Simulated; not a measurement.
# Geometry relaxation, with input and output: CaGe2Pd2 (part 1 of 2)

The run: geometry relaxation of CaGe2Pd2 (I4/mmm, 5 atoms in the cell). Method and program: DFT PBEsol, scalar-relativistic, plane waves, PAW, no spin polarisation.

The structure derives from a Materials Project entry. It belongs to a series of runs on one base structure; here: the database's cell, atoms relaxed. Figures and captions count atoms from 1; the log counts them from 0 in places.

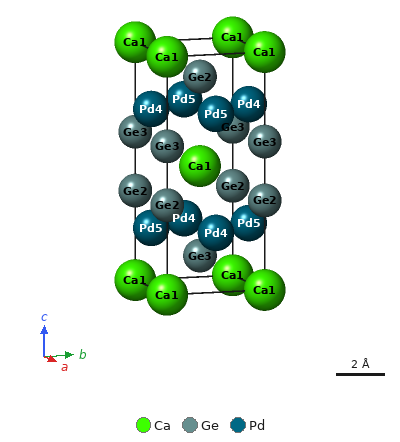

The input geometry (spheres-only view of the cell 2 times as large as that of the calculation, set on its symmetry axes, seen slightly off an axis; atoms are numbered from 1 in the order of the input). An atom can appear more than once, as a periodic image.

Input file
```yaml
crystal:
  lattice:
    - [-2.1545804327, 2.1545804327, 5.0560525547]
    - [2.1545804327, -2.1545804327, 5.0560525547]
    - [2.1545804327, 2.1545804327, -5.0560525547]
  atoms:
    - { symbol: Ca, position: [0.0, 0.0, 0.0] }
    - { symbol: Ge, position: [0.3762142, 0.3762142, 0.0] }
    - { symbol: Ge, position: [0.6237858, 0.6237858, 0.0] }
    - { symbol: Pd, position: [0.75, 0.25, 0.5] }
    - { symbol: Pd, position: [0.25, 0.75, 0.5] }
basis:
  ecutwfc: 420
kpoints:
  mp_grid: { grid: [12, 12, 12] }
hamiltonian:
  xc: pbesol
scf:
  occupations: { method: gaussian, width: 0.1 }
output:
  forces: true
  stress: true
  eigenvalues: true
relax:
  adjacent_minimum: "off"
  f_tol: 0.01
  max_steps: 40
```

Machine: 2 threads of Intel Xeon (Sapphire Rapids), 32 GiB of memory available, shared host.

Run as:
```bash
dft run input.yaml --threads 2 --pin off --max-ram 5120MiB --backend cpu --events-out ev --progress --plain --runs-dir out
```

Output
```
Warning: output.stress: scf.convergence.dr2_threshold = 1e-7 eV (the SCF's general default) is looser than the 5e-10 eV advised for a printed stress (1e-10 eV for each atom of the cell: 5). What an SCF threshold leaves in a stress goes as its square root, and in the free energy as the threshold itself, and one threshold admits the most on a small cell: of the crystals measured, under no hybrid functional and no lock of the moments, on runs that ended without the residual-converged pass, on stresses that held no estimate of that error, the worst erred by over 100 MPa in a component at 1e-7 eV an atom and by under 5 at 1e-10. Every solve of this run answers to scf.convergence.dr2_threshold, and the tensor of one is reported: a single SCF on the reported geometry and on this run's grids (its basis.xc_grid and basis.ecutrho_ratio typed), with scf.convergence.dr2_threshold at 5e-10 eV or tighter, prints it and tightens no other solve. Else set scf.convergence.dr2_threshold to 5e-10 eV or tighter. The threshold is an SCF's pass mark: one that does not reach it within its budget of iterations ends unconverged, or closes short of it on a stop that the run arms, and scf.convergence.dr2_threshold's page says what that costs each kind of run
Engine: dft, x86_64-unknown-linux-gnu
Pseudopotentials: kind: paw
Pseudopotential: Ca, paw, valence charge 10, recommended cutoff 420 eV (normal), Ca.paw
Pseudopotential: Ge, paw, valence charge 14, recommended cutoff 420 eV (normal), Ge.paw
Pseudopotential: Pd, paw, valence charge 18, recommended cutoff 420 eV (normal), Pd.paw
Functional definition: PBEsol
  exchange = pbesol_x
  correlation = pbesol_c
Crystal: 5 atoms, lattice volume = 93.885 Å³
Basis set: ecut = 420 eV, 1825 PW (Γ), exchange–correlation on 80×80×80 points (8 copies of the dense FFT grid, shifted against one another)
Bands: 45, of which v1, the nominal top of the filled ones, is band 37 counted from 1 (36 counted from 0)
Symmetry: 16 space group operations
Space group: I4/mmm (ITA 139), of the structure as read, at distance tolerance 4.5e-5 Å
k-points: 163 of 1728
Non-local potential: Ca, projectors of the file, l = 0: 3, l = 1: 2, l = 2: 2
Non-local potential: Ge, projectors of the file, l = 0: 2, l = 1: 2, l = 2: 3, l = 3: 1
Non-local potential: Pd, projectors of the file, l = 0: 2, l = 1: 2, l = 2: 2, l = 3: 1
PAW form: soft (Blöchl's): semilocal exchange-correlation on the pseudo side does not see the compensation charge
PAW frozen core: Ca, regenerated for the run's functional, and the local potential with it (the file was generated under x = pbe(κ = 0.804, μ = 0.2195149727645171), c = pbe(β = 0.06672455060314922))
PAW frozen core: Ge, regenerated for the run's functional, and the local potential with it (the file was generated under x = pbe(κ = 0.804, μ = 0.2195149727645171), c = pbe(β = 0.06672455060314922))
PAW frozen core: Pd, regenerated for the run's functional, and the local potential with it (the file was generated under x = pbe(κ = 0.804, μ = 0.2195149727645171), c = pbe(β = 0.06672455060314922))
PAW one-centre angular grid: Ca, 110 points (default); XC on 64 Gauss nodes
PAW one-centre angular grid: Ge, 590 points (default); XC on 64 Gauss nodes
PAW one-centre angular grid: Pd, 590 points (default); XC on 64 Gauss nodes
Initial density: superposition of atomic densities (neutral atoms: chi_scale 0, normalization atom), corrected by the library's trained network
Initial wavefunctions: pseudopotential atomic-orbital guess
Functional: x = pbesol(κ = 0.804, μ = 0.12345679012345678), c = pbesol(β = 0.046)
SCF iter   1: F=—  HF=-24117.757354 eV  |F-HF|=—  |Δ(HF+E_count)|=         —  Δρ=6.17e-3  dr2=3.63e-2  ethr=1.77e-3  ⟨swp⟩=7.3  Hψ=29793  notcnv=0  defer=41
preconditioner: auto → Kerker (q_TF=auto, 2.622 Å⁻¹)  [metal: Δε(μ)=0.005 eV  Ē_g=16.488 eV  σ=0.100 eV  W_gap=0.03  n_scr=32 (ndim 8)  ℏωp=28.7 eV  f_vac=0.000  D(μ)=3.01/eV (n_scr^D=30)]
SCF iter   2: F=—  HF=-24117.750495 eV  |F-HF|=—  |Δ(HF+E_count)|=   6.86e-3  Δρ=2.53e-3  dr2=7.55e-3  ethr=4.90e-5  ⟨swp⟩=2.8  Hψ=14033  notcnv=0  defer=56
SCF iter   3: F=—  HF=-24117.749175 eV  |F-HF|=—  |Δ(HF+E_count)|=   1.32e-3  Δρ=6.26e-4  dr2=3.98e-4  ethr=1.02e-5  ⟨swp⟩=2.0  Hψ=8854  notcnv=0  defer=56
SCF iter   4: F=—  HF=-24117.749107 eV  |F-HF|=—  |Δ(HF+E_count)|=   6.86e-5  Δρ=2.61e-4  dr2=1.24e-4  ethr=5.38e-7  ⟨swp⟩=2.4  Hψ=12223  notcnv=0  defer=56
SCF iter   5: F=—  HF=-24117.749085 eV  |F-HF|=—  |Δ(HF+E_count)|=   2.20e-5  Δρ=1.02e-4  dr2=2.47e-5  ethr=1.67e-7  ⟨swp⟩=2.0  Hψ=9843  notcnv=0  defer=56
SCF iter   6: F=-24117.749079 eV  HF=-24117.749080 eV  |F-HF|=1.52e-6  |Δ(HF+E_count)|=   4.17e-6  Δρ=3.98e-5  dr2=2.01e-6  ethr=3.38e-9  ⟨swp⟩=6.9  Hψ=30413  notcnv=0
SCF 1 converged in 6 iterations: F = -24117.749079 eV  dr2 = 2.01e-6
  greatest PAW one-centre occupation: 0.999 electrons in one spin orbital (limit 2), on the Pd atom at site 4 (counted from 0), in its partial waves of l = 0
relax step   1: F+E_penalty+E_count = -24117.74907889 eV  Δ(F+E_penalty+E_count) = +0.000e0 eV  max|allowed force component| = 1.841e-1 eV/Å  Δτ_max = 0.0000 Å  (6 SCF iters, dr2 threshold 2.50e-6 eV, accepted)
Initial density: handed on by an earlier stage of this run
Initial wavefunctions: those handed on with the density
iter 1 solved again at ethr=3.37e-7 eV; its pass at ethr=3.10e-3 eV (dr2=2.49e-4 eV) is discarded
SCF iter   1: F=—  HF=-24117.751359 eV  |F-HF|=—  |Δ(HF+E_count)|=         —  Δρ=7.39e-4  dr2=2.50e-4  ethr=3.37e-7  ⟨swp⟩=2.0  Hψ=21920  notcnv=0  defer=316
preconditioner: auto → Kerker (q_TF=auto, 2.622 Å⁻¹)  [metal: Δε(μ)=0.008 eV  Ē_g=16.537 eV  σ=0.100 eV  W_gap=0.05  n_scr=32 (ndim 8)  ℏωp=28.7 eV  f_vac=0.000  D(μ)=2.86/eV (n_scr^D=14)]
SCF iter   2: F=—  HF=-24117.751318 eV  |F-HF|=—  |Δ(HF+E_count)|=   4.13e-5  Δρ=3.99e-4  dr2=1.06e-4  ethr=3.37e-7  ⟨swp⟩=1.0  Hψ=7019  notcnv=0  defer=316
SCF iter   3: F=—  HF=-24117.751299 eV  |F-HF|=—  |Δ(HF+E_count)|=   1.87e-5  Δρ=5.66e-5  dr2=5.27e-6  ethr=1.43e-7  ⟨swp⟩=2.0  Hψ=11580  notcnv=0  defer=316
iter 4 did not close the SCF: its close was put off for the readings that it lacked (scf_convergence_deferred on its scf_iter line)
SCF iter   4: F=-24117.751296 eV  HF=-24117.751298 eV  |F-HF|=1.80e-6  |Δ(HF+E_count)|=   1.11e-6  Δρ=2.86e-5  dr2=1.24e-6  ethr=7.12e-9  ⟨swp⟩=2.0  Hψ=11526  notcnv=0  defer=316
iter 5 did not close the SCF: its close was put off for the readings that it lacked (scf_convergence_deferred on its scf_iter line)
SCF iter   5: F=-24117.751297 eV  HF=-24117.751297 eV  |F-HF|=7.17e-8  |Δ(HF+E_count)|=   6.74e-7  Δρ=7.71e-6  dr2=1.47e-7  ethr=1.67e-9  ⟨swp⟩=2.0  Hψ=11598  notcnv=0  defer=316
SCF iter   6: F=-24117.751297 eV  HF=-24117.751297 eV  |F-HF|=4.42e-9  |Δ(HF+E_count)|=   1.36e-8  Δρ=2.77e-6  dr2=1.07e-8  ethr=1.99e-10  ⟨swp⟩=6.2  Hψ=20993  notcnv=0
SCF 2 converged in 6 iterations: F = -24117.751297 eV  dr2 = 1.07e-8
relax step   2: F+E_penalty+E_count = -24117.75129705 eV  Δ(F+E_penalty+E_count) = -2.218e-3 eV  max|allowed force component| = 5.741e-2 eV/Å  Δτ_max = 0.0092 Å  (6 SCF iters, dr2 threshold 2.12e-6 eV, accepted)
SCF iter   1: F=—  HF=-24117.751563 eV  |F-HF|=—  |Δ(HF+E_count)|=         —  Δρ=3.41e-4  dr2=5.36e-5  ethr=7.20e-7  ⟨swp⟩=2.1  Hψ=15349  notcnv=0  defer=182
preconditioner: auto → Kerker (q_TF=auto, 2.622 Å⁻¹)  [metal: Δε(μ)=0.004 eV  Ē_g=16.538 eV  σ=0.100 eV  W_gap=0.02  n_scr=32 (ndim 8)  ℏωp=28.7 eV  f_vac=0.000  D(μ)=2.83/eV (n_scr^D=14)]
SCF iter   2: F=—  HF=-24117.751547 eV  |F-HF|=—  |Δ(HF+E_count)|=   1.63e-5  Δρ=1.83e-4  dr2=2.30e-5  ethr=7.25e-8  ⟨swp⟩=1.0  Hψ=8639  notcnv=0  defer=182
SCF iter   3: F=—  HF=-24117.751542 eV  |F-HF|=—  |Δ(HF+E_count)|=   4.20e-6  Δρ=2.58e-5  dr2=1.37e-6  ethr=3.11e-8  ⟨swp⟩=2.0  Hψ=11592  notcnv=0  defer=182
SCF iter   4: F=—  HF=-24117.751542 eV  |F-HF|=—  |Δ(HF+E_count)|=   2.57e-7  Δρ=1.13e-5  dr2=1.87e-7  ethr=1.86e-9  ⟨swp⟩=2.0  Hψ=11595  notcnv=0  defer=182
iter 5 did not close the SCF: its close was put off for the readings that it lacked (scf_convergence_deferred on its scf_iter line)
SCF iter   5: F=-24117.751542 eV  HF=-24117.751542 eV  |F-HF|=1.83e-8  |Δ(HF+E_count)|=   1.29e-7  Δρ=4.15e-6  dr2=3.59e-8  ethr=2.52e-10  ⟨swp⟩=2.0  Hψ=11594  notcnv=0  defer=182
SCF iter   6: F=-24117.751542 eV  HF=-24117.751542 eV  |F-HF|=1.28e-9  |Δ(HF+E_count)|=   4.67e-9  Δρ=1.42e-6  dr2=2.81e-9  ethr=4.85e-11  ⟨swp⟩=5.8  Hψ=22188  notcnv=0
SCF 3 converged in 6 iterations: F = -24117.751542 eV  dr2 = 2.81e-9
relax step   3: F+E_penalty+E_count = -24117.75154206 eV  Δ(F+E_penalty+E_count) = -2.450e-4 eV  max|allowed force component| = 3.684e-4 eV/Å  Δτ_max = 0.0043 Å  (6 SCF iters, dr2 threshold 2.06e-7 eV, accepted)
iter 1 solved again at ethr=3.76e-12 eV; its pass at ethr=3.10e-3 eV (dr2=2.78e-9 eV) is discarded
SCF iter   1: F=—  HF=-24117.751551 eV  |F-HF|=—  |Δ(HF+E_count)|=         —  Δρ=1.42e-6  dr2=2.78e-9  ethr=3.76e-12  ⟨swp⟩=1.0  Hψ=18582  notcnv=0
preconditioner: auto → Kerker (q_TF=auto, 2.622 Å⁻¹)  [metal: Δε(μ)=0.003 eV  Ē_g=16.537 eV  σ=0.100 eV  W_gap=0.02  n_scr=32 (ndim 8)  ℏωp=28.7 eV  f_vac=0.000  D(μ)=2.83/eV (n_scr^D=14)]
iter 2 did not close the SCF: its close was put off for the readings that it lacked (scf_convergence_deferred on its scf_iter line)
SCF iter   2: F=-24117.751542 eV  HF=-24117.751542 eV  |F-HF|=6.44e-10  |Δ(HF+E_count)|=   9.18e-6  Δρ=9.46e-7  dr2=1.51e-9  ethr=3.75e-12  ⟨swp⟩=2.1  Hψ=10285  notcnv=0
iter 3 did not close the SCF: its close was put off for the readings that it lacked (scf_convergence_deferred on its scf_iter line)
SCF iter   3: F=-24117.751542 eV  HF=-24117.751542 eV  |F-HF|=6.55e-11  |Δ(HF+E_count)|=  2.73e-10  Δρ=2.27e-7  dr2=1.05e-10  ethr=2.04e-12  ⟨swp⟩=2.0  Hψ=9382  notcnv=0
iter 4 did not close the SCF: its close was put off for the readings that it lacked (scf_convergence_deferred on its scf_iter line)
SCF iter   4: F=-24117.751542 eV  HF=-24117.751542 eV  |F-HF|=1.09e-11  |Δ(HF+E_count)|=  2.91e-11  Δρ=9.08e-8  dr2=1.73e-11  ethr=1.00e-12  ⟨swp⟩=1.0  Hψ=7018  notcnv=0
iter 5 did not close the SCF: its close was put off for the readings that it lacked (scf_convergence_deferred on its scf_iter line)
SCF iter   5: F=-24117.751542 eV  HF=-24117.751542 eV  |F-HF|=7.28e-12  |Δ(HF+E_count)|=    0.00e0  Δρ=4.39e-8  dr2=3.29e-12  ethr=1.00e-12  ⟨swp⟩=1.0  Hψ=7018  notcnv=0
SCF iter   6: F=-24117.751542 eV  HF=-24117.751542 eV  |F-HF|=0.00e0  |Δ(HF+E_count)|=    0.00e0  Δρ=1.57e-8  dr2=3.43e-13  ethr=1.00e-12  ⟨swp⟩=1.0  Hψ=15005  notcnv=0
SCF 4 converged in 6 iterations: F = -24117.751542 eV  dr2 = 3.43e-13
relax step   4: F+E_penalty+E_count = -24117.75154206 eV  Δ(F+E_penalty+E_count) = -6.658e-10 eV  max|allowed force component| = 3.685e-4 eV/Å  Δτ_max = 0.0000 Å  (6 SCF iters, accepted)
```

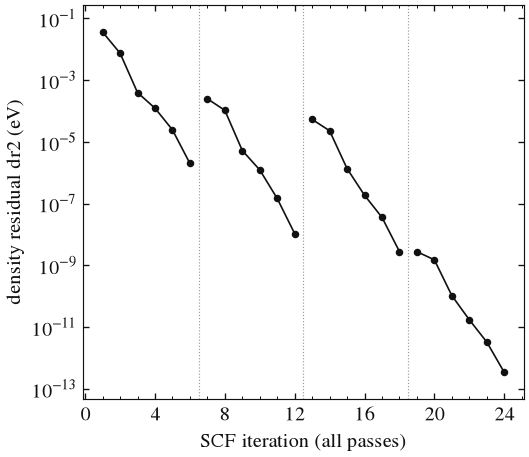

Convergence of the self-consistent field: density residual dr2 against the SCF iteration. The dotted lines part the SCF passes of the relaxation: geometry steps, rejected trials and re-solves on a re-selected basis. The passes take 6, 6, 6 and 6 iterations.

The PBEsol relaxation behind this (5 atoms in its input) needed 43 s of wall time on 2 threads of Intel Xeon Platinum 8488C (Sapphire Rapids). The machine was shared with other jobs. The program was a development build.
